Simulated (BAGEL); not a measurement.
# C4H6 (1-butyne) at B3LYP/cc-pVDZ (density fitting with cc-pvqz-jkfit)

Aim: the energy change on altering one bond length of C4H6 (1-butyne) at B3LYP/cc-pVDZ (density fitting with cc-pvqz-jkfit), from 2 runs. 

Program for the calculation: BAGEL 1.2.2.

**Measured values to compare with.**

NIST CCCBDB quotes, for the gas: dipole moment 0.78 D.

The results are compared with them further down.

**1. The structure to begin with**

The species is C4H6 (10 atoms), meant as a singlet with charge 0. SMILES: `C#CCC`. The coordinates come from a PBE0-D4/def2-TZVP relaxation.

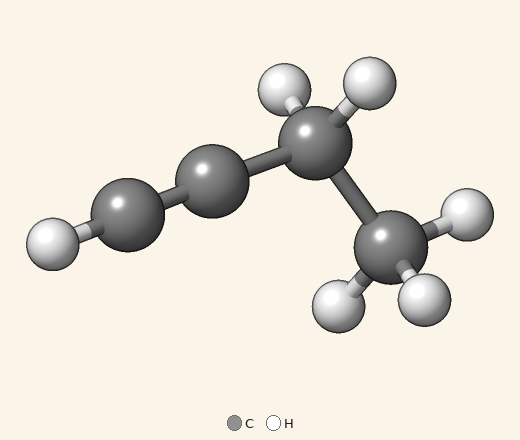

Viewed from a chosen angle; carbon grey, hydrogen white.

**2. The energy at B3LYP/cc-pVDZ (density fitting with cc-pvqz-jkfit)**

Contents of input.json:

```json
{ "bagel": [

{
  "title": "molecule",
  "basis": "cc-pvdz.json",
  "df_basis": "cc-pvqz-jkfit",
  "angstrom": true,
  "geometry": [
    { "atom": "C", "xyz": [   -0.710750,    1.680210,   -1.381330 ] },
    { "atom": "C", "xyz": [   -0.058400,    0.889370,   -0.756470 ] },
    { "atom": "C", "xyz": [    0.705410,   -0.079680,    0.011620 ] },
    { "atom": "C", "xyz": [   -0.176980,   -0.989860,    0.861700 ] },
    { "atom": "H", "xyz": [   -1.283760,    2.383410,   -1.937480 ] },
    { "atom": "H", "xyz": [    1.308110,   -0.680710,   -0.677310 ] },
    { "atom": "H", "xyz": [    1.415170,    0.455960,    0.650710 ] },
    { "atom": "H", "xyz": [    0.435830,   -1.700320,    1.420050 ] },
    { "atom": "H", "xyz": [   -0.763300,   -0.406590,    1.573470 ] },
    { "atom": "H", "xyz": [   -0.871330,   -1.551790,    0.235040 ] }
  ]
},
{ "title": "ks", "xc_func": "b3lyp" },
{ "title": "print", "file": "orbitals.molden", "orbitals": true }

]}
```

The basis set cc-pVDZ is read from a file made from the Basis Set Exchange's data (not shown).

Run with:

```sh
$ BAGEL_NUM_THREADS=1 BAGEL input.json > input.out
```

Output:

```text
* using 1 threads per process

  ===============================================================
  ===============================================================

  *** Geometry ***

  { "atom" : "C", "xyz" : [     -1.343123,      3.175137,     -2.610335 ] },
  { "atom" : "C", "xyz" : [     -0.110360,      1.680666,     -1.429521 ] },
  { "atom" : "C", "xyz" : [      1.333032,     -0.150573,      0.021959 ] },
  { "atom" : "C", "xyz" : [     -0.334444,     -1.870564,      1.628377 ] },
  { "atom" : "H", "xyz" : [     -2.425955,      4.503992,     -3.661307 ] },
  { "atom" : "H", "xyz" : [      2.471970,     -1.286355,     -1.279930 ] },
  { "atom" : "H", "xyz" : [      2.674284,      0.861640,      1.229664 ] },
  { "atom" : "H", "xyz" : [      0.823599,     -3.213139,      2.683506 ] },
  { "atom" : "H", "xyz" : [     -1.442428,     -0.768344,      2.973427 ] },
  { "atom" : "H", "xyz" : [     -1.646575,     -2.932458,      0.444161 ] },

  Number of auxiliary basis functions:      730

  Since a DF basis is specified, we compute 2- and 3-index integrals:
    o Being stored without compression. Storage requirement is 0.043 GB

  Number of basis functions:       86
  Number of electrons      :       30

    * METHOD: MOLECULE                             1.37

  *** Kohn-Sham DFT ***

    * Removing 17771 points whose weight is below 1.00e-10
    * Grid points: 131289

  === Nuclear Repulsion ===
   103.2099792519

       - DIIS with orbital gradients will be used.

  === KS iteration (b3lyp / cc-pvdz.json) ===
      0       -126.80213529          0.10727707           0.92
      1       -121.27739499          0.15403056           0.90
      2       -124.04298882          0.17369158           0.92
      3       -150.23608844          0.06118017           0.99
      4       -153.92556127          0.05904645           0.96
      5       -155.74261460          0.02225580           0.96
      6       -155.72101488          0.02138640           0.95
      7       -155.83956727          0.01588358           0.93
      8       -155.93253283          0.00927415           0.91
      9       -155.97105621          0.00188795           0.88
     10       -155.97292756          0.00055984           0.90
     11       -155.97304209          0.00016162           0.91
     12       -155.97305572          0.00002486           0.91
     13       -155.97305599          0.00000390           0.93
     14       -155.97305599          0.00000378           0.92
     15       -155.97305599          0.00000085           0.89
     16       -155.97305599          0.00000031           0.89
     17       -155.97305599          0.00000003           0.91
     18       -155.97305599          0.00000000           0.91
    * SCF iteration converged.

    * Permanent dipole moment:
           (   -0.130410,     0.207433,    -0.166954) a.u.

    * METHOD: KS                                  19.76

    * METHOD: PRINT                                0.03

  ===============================================================
```

Wall time 22 s (1 thread of Intel Xeon Platinum 8259CL at 2.50GHz (Skylake/Cascade Lake), shared host); peak memory 0.52 GiB.

**3. The distorted shape**

Contents of job.json:

```json
{ "bagel": [

{
  "title": "molecule",
  "basis": "cc-pvdz.json",
  "df_basis": "cc-pvqz-jkfit",
  "angstrom": true,
  "geometry": [
    { "atom": "C", "xyz": [   -1.201024,    2.248608,   -1.828034 ] },
    { "atom": "C", "xyz": [   -0.548674,    1.457768,   -1.203174 ] },
    { "atom": "C", "xyz": [    0.215136,    0.488718,   -0.435084 ] },
    { "atom": "C", "xyz": [   -0.667254,   -0.421462,    0.414996 ] },
    { "atom": "H", "xyz": [   -1.774034,    2.951808,   -2.384184 ] },
    { "atom": "H", "xyz": [    0.817836,   -0.112312,   -1.124014 ] },
    { "atom": "H", "xyz": [    0.924896,    1.024358,    0.204006 ] },
    { "atom": "H", "xyz": [    0.435830,   -1.700320,    1.420050 ] },
    { "atom": "H", "xyz": [   -1.253574,    0.161808,    1.126766 ] },
    { "atom": "H", "xyz": [   -1.361604,   -0.983392,   -0.211664 ] }
  ]
},
{
  "title": "ks",
  "xc_func": "b3lyp"
},
{
  "title": "print",
  "file": "orbitals.molden",
  "orbitals": true
}

]}
```

The basis set cc-pVDZ is read from a file made from the Basis Set Exchange's data (not shown).

Run with:

```sh
$ BAGEL_NUM_THREADS=1 BAGEL job.json > job.out
```

Output:

```text
* using 1 threads per process

  ===============================================================
  ===============================================================

  *** Geometry ***

  { "atom" : "C", "xyz" : [     -2.269606,      4.249253,     -3.454484 ] },
  { "atom" : "C", "xyz" : [     -1.036844,      2.754782,     -2.273669 ] },
  { "atom" : "C", "xyz" : [      0.406548,      0.923543,     -0.822190 ] },
  { "atom" : "C", "xyz" : [     -1.260927,     -0.796448,      0.784229 ] },
  { "atom" : "H", "xyz" : [     -3.352438,      5.578109,     -4.505455 ] },
  { "atom" : "H", "xyz" : [      1.545486,     -0.212239,     -2.124079 ] },
  { "atom" : "H", "xyz" : [      1.747800,      1.935756,      0.385515 ] },
  { "atom" : "H", "xyz" : [      0.823599,     -3.213139,      2.683506 ] },
  { "atom" : "H", "xyz" : [     -2.368912,      0.305773,      2.129279 ] },
  { "atom" : "H", "xyz" : [     -2.573059,     -1.858342,     -0.399987 ] },

  Number of auxiliary basis functions:      730

  Since a DF basis is specified, we compute 2- and 3-index integrals:
    o Being stored without compression. Storage requirement is 0.043 GB

  Number of basis functions:       86
  Number of electrons      :       30

    * METHOD: MOLECULE                             1.45

  *** Kohn-Sham DFT ***

    * Removing 16824 points whose weight is below 1.00e-10
    * Grid points: 132236

  === Nuclear Repulsion ===
   101.0013685182

       - DIIS with orbital gradients will be used.

  === KS iteration (b3lyp / cc-pvdz.json) ===
      0       -125.44205227          0.09947517           0.97
      1       -127.47721529          0.14060815           0.93
      2       -121.72368723          0.15815742           0.92
      3       -152.62432202          0.06857469           0.92
      4       -154.77102965          0.04668807           0.92
      5       -155.72440602          0.01617446           0.93
      6       -155.74181019          0.01462592           0.92
      7       -155.84418889          0.00401417           0.93
      8       -155.85028973          0.00163307           0.89
      9       -155.85148603          0.00050604           0.93
     10       -155.85162079          0.00009353           0.92
     11       -155.85162729          0.00003059           0.95
     12       -155.85162779          0.00000805           0.92
     13       -155.85162782          0.00000132           0.92
     14       -155.85162782          0.00000145           0.92
     15       -155.85162782          0.00000042           0.94
     16       -155.85162782          0.00000015           0.92
     17       -155.85162782          0.00000003           0.98
     18       -155.85162782          0.00000001           0.98
     19       -155.85162782          0.00000000           0.96
    * SCF iteration converged.

    * Permanent dipole moment:
           (    0.101902,    -0.203042,     0.165557) a.u.

    * METHOD: KS                                  20.84

    * METHOD: PRINT                                0.03

  ===============================================================
```

Run time: 23 s. Hardware: 1 thread of Intel Xeon Platinum 8259CL at 2.50GHz (Skylake/Cascade Lake), shared host; peak memory 0.52 GiB.

**4. Results**

Level: B3LYP/cc-pVDZ (density fitting with cc-pvqz-jkfit).

| quantity | value |
| --- | --- |
| first shape: total energy | -155.97306 Eh |
| first shape: dipole moment | 0.75 D |
| first shape: HOMO energy | -7.22 eV |
| first shape: LUMO energy | 1.18 eV |
| first shape: HOMO–LUMO gap | 8.40 eV |
| distorted shape: total energy | -155.85163 Eh |
| distorted shape: dipole moment | 0.71 D |
| distorted shape: HOMO energy | -7.43 eV |
| distorted shape: LUMO energy | -1.94 eV |
| distorted shape: HOMO–LUMO gap | 5.50 eV |
| energy change with the C4–H8 bond stretched from 1.092 to 1.965 Å | 3.304 eV |

**Reading.** With the C4–H8 bond stretched from 1.092 to 1.965 Å the energy rises by 3.30 eV (76 kcal/mol). The first shape isn't relaxed at this level, so the change isn't measured from a minimum. A restricted reference can't describe the breaking bond well at this length. Experiment gives 0.78 D for the dipole moment (NIST CCCBDB), so the computed value is 0.03 D (3 %) too low.
